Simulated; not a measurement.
# Neighbours in B₂O₃, shell by shell

B₂O₃ in the orthorhombic space group Cmc2₁, with a = 7.870 Å, b = 4.668 Å and c = 4.169 Å. The picture shows the structure after relaxing cell and atoms with PBE.

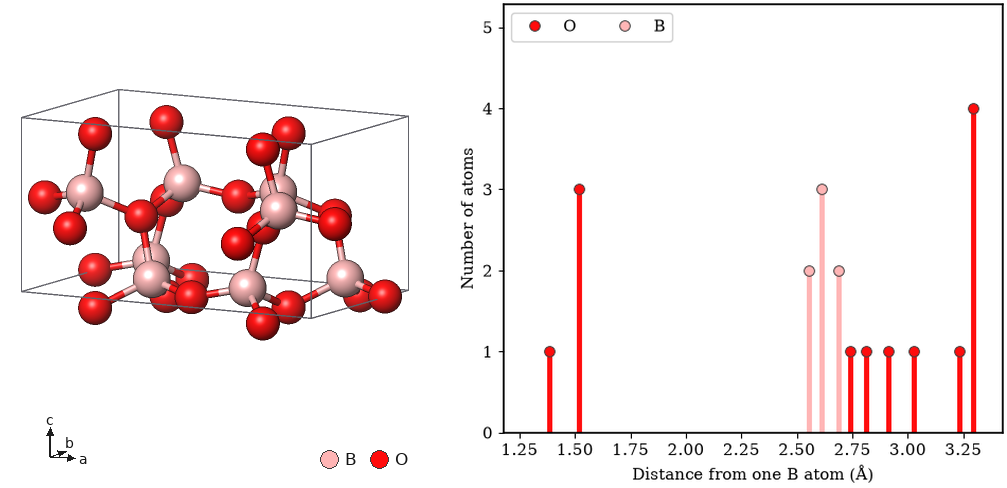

Counting outward from one B, the atoms come in shells: 1 O at 1.38 Å, 3 O at 1.52 Å, 2 B at 2.55 Å and 3 B at 2.61 Å. These are the distances at which a pair distribution function of the crystal peaks. The nearest other B atoms lie 2.55 Å away, 1.84 times as far as the first shell.

| distance (Å) | element | atoms |
| --- | --- | --- |
| 1.385 | O | 1 |
| 1.519 | O | 3 |
| 2.554 | B | 2 |
| 2.613 | B | 3 |
| 2.688 | B | 2 |
| 2.738 | O | 1 |
| 2.814 | O | 1 |
| 2.910 | O | 1 |
| 3.028 | O | 1 |
| 3.233 | O | 1 |
| 3.292 | O | 4 |

Cost of the run (cell relaxation, PBE, B2O3, 10 atoms, k-mesh 6×6×6, cutoff 420 eV): 13 s of wall time on 8 threads of Arm Neoverse V2, shared host.
